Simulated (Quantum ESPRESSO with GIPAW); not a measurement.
# Assigning the 19F lines of K2MgF4

The values are calculated: DFT, PBEsol, plane-wave PAW (pslibrary 1.0.0 recipes), scalar-relativistic, GIPAW shieldings (Quantum ESPRESSO with GIPAW, a patched development version). Reference lines, from the same functional and files: 19F: δ = (90.6 − σ) / 1.258, zero at CFCl3, fitted to 14 measured values, from BaF2, BaLiF3, CdF2, InF3, K3YF6, KF, LiF, MgF2 and NaF and others, with a scatter of 7.1 ppm r.m.s. (CaF2 and ScF3 fall off this line, as semilocal functionals put their cations' empty d or f shells too low, and are left out), on σ without the shape term. Kinds of site that fitted badly were split off after the misses were seen, so the scatter is that of the points kept. Spans are on the shift scale.

```xyz
7
Lattice="-1.9768 1.9768 6.5602 1.9768 -1.9768 6.5602 1.9768 1.9768 -6.5602" Properties=species:S:1:pos:R:3 pbc="T T T"
K     0.0000    0.0000    4.6220
K     0.0000    0.0000    8.4983
Mg    0.0000    0.0000    0.0000
F     0.0000    0.0000    2.0076
F     0.0000    0.0000   11.1127
F     1.9768    0.0000    0.0000
F     0.0000    1.9768    0.0000
```

The cell is a computed entry of the Materials Project; it need not be the form that is stable at ambient conditions. The coordinates shown are those after relaxation (atoms relaxed).

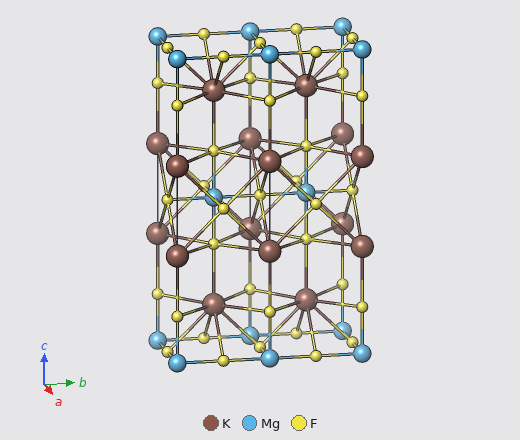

The structure (potassium brown, magnesium blue, fluorine yellow). 1×2×1 conventional cells are drawn. Some periodic images of atoms are drawn too.

The F sites:

```tsv
site	atom no.	atoms in cell	site symmetry	surroundings	bonds (Å)
F(1)	4	2	4mm	bound to MgK5	2.01 to 2.80
F(2)	6	2	mmm	bound to Mg2K4	1.98 to 2.77
```

The lines, in order of position:

```tsv
line	δ_iso (ppm)	relative area	span (ppm)	skew
A	-169.4	1	12.9	1.00
B	-181.8	1	1.0	-0.41
```

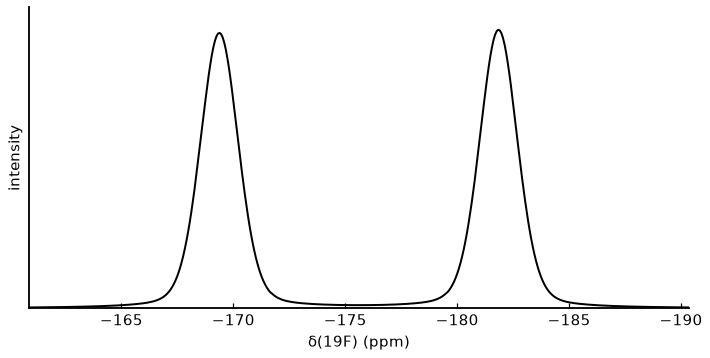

Simulated spectrum: 19F MAS at 25 kHz, 20 T (801.6 MHz), lines broadened by 2 ppm; rigid lattice, with dipolar and J couplings left out. Lines over 1.5 % of the strongest (ppm: area): -169.4: 0.99, -181.8: 1.00.

Assign each line to a crystallographic site.

A: A is F(1) (bound to MgK5); B is F(2) (bound to Mg2K4). F(1) lies on an axis of order three or more, which demands an axial or isotropic tensor.

Wall times in the study that this comes from, which may hold more runs than are used here (PBEsol, K2MgF4, 7 atoms, k-mesh 5×5×5, cutoff 65 Ry), all on 4 MPI ranks of Arm Neoverse V2, shared host:

| program | run | wall time |
| --- | --- | --- |
| Quantum ESPRESSO's pw.x | SCF | 53 s |
| Quantum ESPRESSO's gipaw.x | NMR shieldings | 14 min |

Each time is that of one step. Some steps read the files of earlier runs, which need not all be listed here.

[Banner, clock, file and message-heading lines were taken out of the pw.x and gipaw.x logs.]

[Logs are printed without paths, hosts, clocks, repeated set-up lines and the standing remarks that a program may print on its own settings, such as how far it seeks lower states.]

[Hosts, paths, dates, database ids (printed as entryN), source tags and the programs' standing remarks are cut or masked in the printed files.]

[This study's Quantum ESPRESSO runs used a patched development version (8.0dev).]
